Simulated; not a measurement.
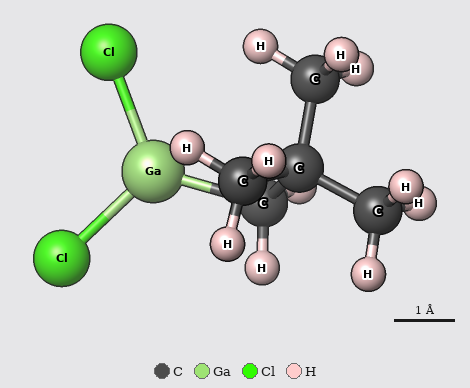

The starting structure (ball-and-stick view, seen at a tilt). Sticks mark near contacts. Bond lengths as drawn: Cl–Ga 2.14 Å, C–C 1.53 Å, C–Ga 1.96 Å and C–H 1.09 to 1.10 Å.

C5H11Cl2Ga: molecular dynamics (part 1 of 2)

- system: C5H11Cl2Ga, SMILES CC(C)(C)[CH2][Ga]([Cl])[Cl]
- method: RKS revPBE-d4/6-31G*

The geometry comes from this level: PBE0-D4/def2-TZVP.

What the program printed
```
Functional definition: revPBE
  name "revPBE"
  cite "Zhang & Yang, Phys. Rev. Lett. 80, 890 (1998) doi:10.1103/PhysRevLett.80.890"
  cite "Perdew, Burke & Ernzerhof, Phys. Rev. Lett. 77, 3865 (1996) doi:10.1103/PhysRevLett.77.3865"
  parameter kappa = 1.245
  parameter beta = 0.06672455060314922
  exchange = pbe_x(kappa = kappa, mu = beta*pi^2/3)
  correlation = pbe_c(beta = beta)
2165 factors; their error is unknown
mean field evaluation 1: about -82757.2312 eV, gradient 8.2e1 eV
mean field evaluation 2: about -82709.8530 eV, gradient 1.6e2 eV
mean field evaluation 4: about -82772.6834 eV, gradient 1.1e1 eV
mean field evaluation 8: about -82772.9625 eV, gradient 3.1e-1 eV
mean field evaluation 16: about -82772.8563 eV, gradient 2.4e-3 eV
mean field -82772.85634803 eV, -3041.8463653328 hartree, gradient 2.2e-5 eV, S^2 0.000000; 0 other end points of the search recorded, 0 dependent functions left out
the calculation of the forces begins
reference -82772.85640694 eV, -3041.8463674980 hartree; 53, 53 occupied and 117, 117 virtual orbitals, 2165 factors
md step     0: t =     0.00 fs  T =   947.4 K  F+E_penalty+E_count = -82774.50704219 eV  E_kin = 2.326680 eV  (30 SCF iters)
these checks for a lower state are left out or cut short: starts, cluster_reference, orbital_swaps, neighbouring_geometries, increment
2165 factors; their error is unknown
mean field -82772.68325130 eV, -3041.8400041455 hartree, gradient 2.2e-5 eV, S^2 0.000000; 0 other end points of the search recorded, 0 dependent functions left out
the calculation of the forces begins
reference -82772.68331004 eV, -3041.8400063041 hartree; 53, 53 occupied and 117, 117 virtual orbitals, 2165 factors
md step     1: t =     1.00 fs  T =   836.8 K  F+E_penalty+E_count = -82774.33796088 eV  E_kin = 2.055016 eV  (29 SCF iters, 5 dispersion substeps)
[... from here on the SCF iterations and repeated set-up lines of each step are left out, up to the last step ...]
md step     2: t =     2.00 fs  T =   701.9 K  F+E_penalty+E_count = -82774.07736692 eV  E_kin = 1.723863 eV  (30 SCF iters, 5 dispersion substeps)
md step     3: t =     3.00 fs  T =   663.4 K  F+E_penalty+E_count = -82773.95325870 eV  E_kin = 1.629349 eV  (30 SCF iters, 5 dispersion substeps)
md step     4: t =     4.00 fs  T =   690.6 K  F+E_penalty+E_count = -82773.93408483 eV  E_kin = 1.695994 eV  (30 SCF iters, 5 dispersion substeps)
md step     5: t =     5.00 fs  T =   723.9 K  F+E_penalty+E_count = -82773.85493108 eV  E_kin = 1.777766 eV  (29 SCF iters, 5 dispersion substeps)
md step     6: t =     6.00 fs  T =   689.6 K  F+E_penalty+E_count = -82773.69019739 eV  E_kin = 1.693632 eV  (29 SCF iters, 5 dispersion substeps)
md step     7: t =     7.00 fs  T =   619.1 K  F+E_penalty+E_count = -82773.52811405 eV  E_kin = 1.520591 eV  (30 SCF iters, 5 dispersion substeps)
md step     8: t =     8.00 fs  T =   534.3 K  F+E_penalty+E_count = -82773.47564042 eV  E_kin = 1.312216 eV  (30 SCF iters, 5 dispersion substeps)
md step     9: t =     9.00 fs  T =   595.0 K  F+E_penalty+E_count = -82773.56675253 eV  E_kin = 1.461240 eV  (30 SCF iters, 5 dispersion substeps)
md step    10: t =    10.00 fs  T =   642.8 K  F+E_penalty+E_count = -82773.68444902 eV  E_kin = 1.578561 eV  (30 SCF iters, 5 dispersion substeps)
md step    11: t =    11.00 fs  T =   646.3 K  F+E_penalty+E_count = -82773.64420576 eV  E_kin = 1.587392 eV  (29 SCF iters, 5 dispersion substeps)
md step    12: t =    12.00 fs  T =   606.7 K  F+E_penalty+E_count = -82773.45659835 eV  E_kin = 1.490026 eV  (30 SCF iters, 5 dispersion substeps)
md step    13: t =    13.00 fs  T =   577.2 K  F+E_penalty+E_count = -82773.37980128 eV  E_kin = 1.417449 eV  (30 SCF iters, 5 dispersion substeps)
md step    14: t =    14.00 fs  T =   555.0 K  F+E_penalty+E_count = -82773.42060801 eV  E_kin = 1.363097 eV  (30 SCF iters, 5 dispersion substeps)
md step    15: t =    15.00 fs  T =   520.3 K  F+E_penalty+E_count = -82773.39371587 eV  E_kin = 1.277945 eV  (30 SCF iters, 5 dispersion substeps)
md step    16: t =    16.00 fs  T =   467.1 K  F+E_penalty+E_count = -82773.25493148 eV  E_kin = 1.147083 eV  (30 SCF iters, 5 dispersion substeps)
md step    17: t =    17.00 fs  T =   422.9 K  F+E_penalty+E_count = -82773.11431338 eV  E_kin = 1.038711 eV  (31 SCF iters, 5 dispersion substeps)
md step    18: t =    18.00 fs  T =   410.9 K  F+E_penalty+E_count = -82773.07671795 eV  E_kin = 1.009222 eV  (31 SCF iters, 5 dispersion substeps)
md step    19: t =    19.00 fs  T =   445.7 K  F+E_penalty+E_count = -82773.14641506 eV  E_kin = 1.094535 eV  (31 SCF iters, 5 dispersion substeps)
md step    20: t =    20.00 fs  T =   472.3 K  F+E_penalty+E_count = -82773.24932046 eV  E_kin = 1.159989 eV  (31 SCF iters, 5 dispersion substeps)
md step    21: t =    21.00 fs  T =   489.7 K  F+E_penalty+E_count = -82773.27937085 eV  E_kin = 1.202749 eV  (31 SCF iters, 5 dispersion substeps)
md step    22: t =    22.00 fs  T =   553.1 K  F+E_penalty+E_count = -82773.19781749 eV  E_kin = 1.358392 eV  (31 SCF iters, 5 dispersion substeps)
md step    23: t =    23.00 fs  T =   516.3 K  F+E_penalty+E_count = -82773.02537347 eV  E_kin = 1.267971 eV  (31 SCF iters, 5 dispersion substeps)
md step    24: t =    24.00 fs  T =   466.6 K  F+E_penalty+E_count = -82772.91328587 eV  E_kin = 1.146047 eV  (31 SCF iters, 5 dispersion substeps)
md step    25: t =    25.00 fs  T =   508.3 K  F+E_penalty+E_count = -82772.99154198 eV  E_kin = 1.248424 eV  (31 SCF iters, 5 dispersion substeps)
md step    26: t =    26.00 fs  T =   530.8 K  F+E_penalty+E_count = -82773.07604428 eV  E_kin = 1.303728 eV  (30 SCF iters, 5 dispersion substeps)
md step    27: t =    27.00 fs  T =   471.6 K  F+E_penalty+E_count = -82773.02232341 eV  E_kin = 1.158188 eV  (30 SCF iters, 5 dispersion substeps)
md step    28: t =    28.00 fs  T =   474.4 K  F+E_penalty+E_count = -82772.92203832 eV  E_kin = 1.164989 eV  (30 SCF iters, 5 dispersion substeps)
md step    29: t =    29.00 fs  T =   476.4 K  F+E_penalty+E_count = -82772.92663316 eV  E_kin = 1.169979 eV  (30 SCF iters, 5 dispersion substeps)
md step    30: t =    30.00 fs  T =   501.7 K  F+E_penalty+E_count = -82773.04796034 eV  E_kin = 1.232192 eV  (30 SCF iters, 5 dispersion substeps)
md step    31: t =    31.00 fs  T =   552.6 K  F+E_penalty+E_count = -82773.23203339 eV  E_kin = 1.357095 eV  (30 SCF iters, 5 dispersion substeps)
md step    32: t =    32.00 fs  T =   614.1 K  F+E_penalty+E_count = -82773.37976813 eV  E_kin = 1.508169 eV  (30 SCF iters, 5 dispersion substeps)
md step    33: t =    33.00 fs  T =   643.7 K  F+E_penalty+E_count = -82773.40389452 eV  E_kin = 1.580957 eV  (30 SCF iters, 5 dispersion substeps)
md step    34: t =    34.00 fs  T =   605.4 K  F+E_penalty+E_count = -82773.30471467 eV  E_kin = 1.486855 eV  (30 SCF iters, 5 dispersion substeps)
md step    35: t =    35.00 fs  T =   643.5 K  F+E_penalty+E_count = -82773.23366460 eV  E_kin = 1.580438 eV  (30 SCF iters, 5 dispersion substeps)
md step    36: t =    36.00 fs  T =   689.8 K  F+E_penalty+E_count = -82773.31252253 eV  E_kin = 1.694005 eV  (31 SCF iters, 5 dispersion substeps)
md step    37: t =    37.00 fs  T =   709.2 K  F+E_penalty+E_count = -82773.38277044 eV  E_kin = 1.741669 eV  (31 SCF iters, 5 dispersion substeps)
md step    38: t =    38.00 fs  T =   644.5 K  F+E_penalty+E_count = -82773.29397607 eV  E_kin = 1.582860 eV  (31 SCF iters, 5 dispersion substeps)
md step    39: t =    39.00 fs  T =   566.1 K  F+E_penalty+E_count = -82773.10046648 eV  E_kin = 1.390198 eV  (31 SCF iters, 5 dispersion substeps)
md step    40: t =    40.00 fs  T =   501.4 K  F+E_penalty+E_count = -82772.98590667 eV  E_kin = 1.231341 eV  (31 SCF iters, 5 dispersion substeps)
md step    41: t =    41.00 fs  T =   541.9 K  F+E_penalty+E_count = -82773.06487279 eV  E_kin = 1.330904 eV  (32 SCF iters, 5 dispersion substeps)
md step    42: t =    42.00 fs  T =   600.3 K  F+E_penalty+E_count = -82773.23276752 eV  E_kin = 1.474216 eV  (31 SCF iters, 5 dispersion substeps)
md step    43: t =    43.00 fs  T =   659.5 K  F+E_penalty+E_count = -82773.37219359 eV  E_kin = 1.619586 eV  (31 SCF iters, 5 dispersion substeps)
md step    44: t =    44.00 fs  T =   687.1 K  F+E_penalty+E_count = -82773.37166631 eV  E_kin = 1.687501 eV  (31 SCF iters, 5 dispersion substeps)
md step    45: t =    45.00 fs  T =   656.2 K  F+E_penalty+E_count = -82773.28066438 eV  E_kin = 1.611654 eV  (31 SCF iters, 5 dispersion substeps)
md step    46: t =    46.00 fs  T =   651.4 K  F+E_penalty+E_count = -82773.29001516 eV  E_kin = 1.599679 eV  (32 SCF iters, 5 dispersion substeps)
md step    47: t =    47.00 fs  T =   663.1 K  F+E_penalty+E_count = -82773.36162267 eV  E_kin = 1.628421 eV  (31 SCF iters, 5 dispersion substeps)
md step    48: t =    48.00 fs  T =   636.3 K  F+E_penalty+E_count = -82773.32447718 eV  E_kin = 1.562761 eV  (32 SCF iters, 5 dispersion substeps)
md step    49: t =    49.00 fs  T =   575.9 K  F+E_penalty+E_count = -82773.11443684 eV  E_kin = 1.414460 eV  (32 SCF iters, 5 dispersion substeps)
these checks for a lower state are left out or cut short: starts, cluster_reference, orbital_swaps, neighbouring_geometries, increment
2165 factors; their error is unknown
mean field -82771.25030794 eV, -3041.7873444482 hartree, gradient 7.2e-6 eV, S^2 0.000000; 0 other end points of the search recorded, 0 dependent functions left out
the calculation of the forces begins
reference -82771.25036595 eV, -3041.7873465802 hartree; 53, 53 occupied and 117, 117 virtual orbitals, 2165 factors
2165 factors; their error is unknown
mean field evaluation 416: about -82771.3644 eV, gradient 3.8e-1 eV
mean field -82771.25030794 eV, -3041.7873444482 hartree, gradient 1.9e-5 eV, S^2 0.000000; 1 other end points of the search recorded, 0 dependent functions left out
the calculation of the forces begins
reference -82771.25036595 eV, -3041.7873465802 hartree; 53, 53 occupied and 117, 117 virtual orbitals, 2165 factors
md step    50: t =    50.00 fs  T =   511.4 K  F+E_penalty+E_count = -82772.86814016 eV  E_kin = 1.255855 eV  (32 SCF iters, 5 dispersion substeps)
```

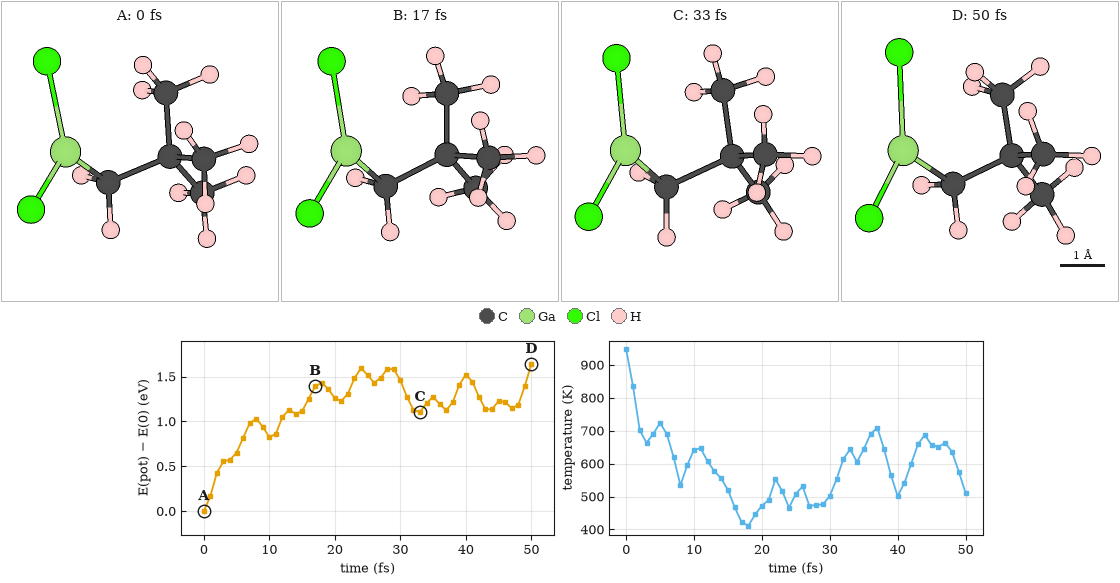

Frames of the molecular dynamics (ball-and-stick, seen at a tilt) above the curves, on which the letters mark them. The trajectory kept here has 51 frames over 50 fs. The temperature starts at 947 K, ranges from 411 to 947 K and averages 589 K over the second half. The potential energy ends 1.639 eV above its first value. After an unweighted best fit of the last frame on the first, the root-mean-square displacement is 0.33 Å, and H12 has moved furthest (0.60 Å).

```
Total energy: -82772.86819818 eV, -3041.8468008178 hartree
Atom 0 at     0.179703    -1.556189     0.024783 Å, force    -2.737398    -4.341345     0.368293 eV/Å
Atom 1 at    -0.165048    -0.185456     0.425093 Å, force    -2.309060    -0.055796     1.398035 eV/Å
Atom 2 at     1.110946     0.564530     0.794006 Å, force     1.912063    -1.363572    -0.445327 eV/Å
Atom 3 at    -1.321560    -0.186957     1.529900 Å, force    -1.145840     1.670828     1.075798 eV/Å
Atom 4 at    -0.840761     0.469935    -0.732042 Å, force     0.540651     1.982182    -2.232596 eV/Å
Atom 5 at     0.514921     0.907407    -2.350463 Å, force    -0.696306    -0.379812     1.114369 eV/Å
Atom 6 at     1.893807    -0.753619    -2.971229 Å, force    -0.153529     0.689162    -0.255949 eV/Å
Atom 7 at     0.503291     3.015002    -3.067040 Å, force     0.213241    -0.505244    -0.077589 eV/Å
Atom 8 at     0.632948    -2.246333     0.753684 Å, force     0.196411     0.422054     0.410133 eV/Å
Atom 9 at    -0.664617    -2.252654    -0.454650 Å, force     0.507697     1.566720     1.363601 eV/Å
Atom 10 at     0.749110    -1.576958    -0.822003 Å, force     2.559627     0.332423    -2.309194 eV/Å
Atom 11 at     1.075722     1.550540     0.431545 Å, force    -0.328015     2.092428    -0.356467 eV/Å
Atom 12 at     1.926424     0.095309     0.135209 Å, force    -0.534082     0.393727     0.875496 eV/Å
Atom 13 at     1.528544     0.629304     1.825733 Å, force    -0.650564    -0.539007    -0.201055 eV/Å
Atom 14 at    -1.339212     0.798441     2.147251 Å, force     0.685620    -1.279969    -0.573784 eV/Å
Atom 15 at    -2.445433    -0.105302     1.177933 Å, force     1.989548    -0.884004    -0.107462 eV/Å
Atom 16 at    -1.197836    -1.053258     2.225958 Å, force    -0.189282     0.449160    -0.249845 eV/Å
Atom 17 at    -1.717909     0.024582    -1.218856 Å, force     0.096123    -0.714731     0.236427 eV/Å
Atom 18 at    -1.173152     1.475176    -0.450545 Å, force     0.043095     0.464793    -0.032885 eV/Å
Dipole moment:    -0.377085    -0.146989     0.539197 e Å
```

Trajectory as extended XYZ (Å, eV, eV/Å), 11 of the 51 frames kept, from step=0 to step=50
```
19
Properties=species:S:1:pos:R:3:forces:R:3 step=0 time_fs=0.0 energy=-82774.50704 temperature=947.4
C     0.1104   -1.6144    0.0482    0.0281  -0.1124  -0.0504
C    -0.1638   -0.1563    0.4032    0.0807  -0.0213  -0.0452
C     1.1386    0.5267    0.8129    0.0996   0.0622   0.0250
C    -1.1506   -0.0989    1.5691   -0.1050   0.0312   0.0594
C    -0.7824    0.5790   -0.7933   -0.0353   0.0443  -0.0631
Ga    0.4606    0.9289   -2.2670   -0.2122  -0.1143   0.2707
Cl    1.6322   -0.5300   -3.3149    0.2978  -0.3569  -0.2696
Cl    0.7681    2.9133   -3.0198    0.0845   0.5043  -0.1911
H     0.5383   -2.1435    0.9036    0.1444  -0.1866   0.2864
H    -0.8130   -2.1272   -0.2344   -0.3090  -0.1836  -0.0993
H     0.8119   -1.7042   -0.7851    0.2270  -0.0314  -0.2653
H     0.9841    1.5896    1.0184   -0.0415   0.3626   0.0692
H     1.9007    0.4372    0.0272    0.2431  -0.0201  -0.2721
H     1.5600    0.0686    1.7113    0.1478  -0.1513   0.3113
H    -1.3495    0.9342    1.8668   -0.0751   0.3506   0.1149
H    -2.1031   -0.5610    1.2973   -0.3330  -0.1585  -0.0786
H    -0.7552   -0.6307    2.4390    0.1329  -0.1787   0.2900
H    -1.6382    0.0232   -1.1898   -0.2697  -0.1806  -0.1661
H    -1.1493    1.5653   -0.4928   -0.1051   0.3404   0.0740
19
Properties=species:S:1:pos:R:3:forces:R:3 step=5 time_fs=5.0 energy=-82773.85493 temperature=723.9
C     0.1100   -1.6007    0.0565    0.6799  -1.3245  -0.0284
C    -0.1240   -0.1186    0.3816    0.6908  -0.5473  -1.0957
C     1.1752    0.5538    0.8444   -0.0544   0.1268   0.3002
C    -1.1077   -0.1543    1.4692   -2.9450   1.8980   2.7149
C    -0.7583    0.6054   -0.8316   -1.6162  -0.4129   1.2814
Ga    0.4688    0.9274   -2.2699   -0.3727  -0.0359  -0.2344
Cl    1.6240   -0.5519   -3.2773    0.4283  -0.4144  -0.3179
Cl    0.7240    2.9168   -3.0281    0.1382   0.4467  -0.1732
H     0.3834   -2.1121    1.0149    0.0541   0.1301  -0.3908
H    -0.8747   -2.0641   -0.2261    0.7163   0.1623  -0.2629
H     0.9518   -1.8682   -0.6722   -1.1167   0.5193   0.4556
H     1.0678    1.6476    1.0007   -0.0908  -0.1318  -0.3065
H     1.9165    0.3423    0.0589    0.5504   0.1846   0.1592
H     1.5172    0.1688    1.8330    0.0582  -0.1915  -0.4927
H    -1.3013    0.8867    1.8908    0.8014  -0.5697   0.0366
H    -2.1997   -0.3253    1.2248    0.8947  -0.8199  -0.4531
H    -0.8258   -0.8222    2.3168   -0.1024   0.2896  -0.2923
H    -1.7502    0.0623   -0.9654    1.0376   0.2716  -0.8609
H    -1.1182    1.5874   -0.4869    0.2485   0.4191  -0.0389
```

Cost: the run behind this (19 atoms in its input) needed 2.1 min of wall time on 4 threads of AMD EPYC 7R13. The command was `dft run in.yaml --threads 4 --pin off --events-out ev --progress --plain --max-ram 46080MiB --backend cpu`. The host was shared, and the program was a development build.
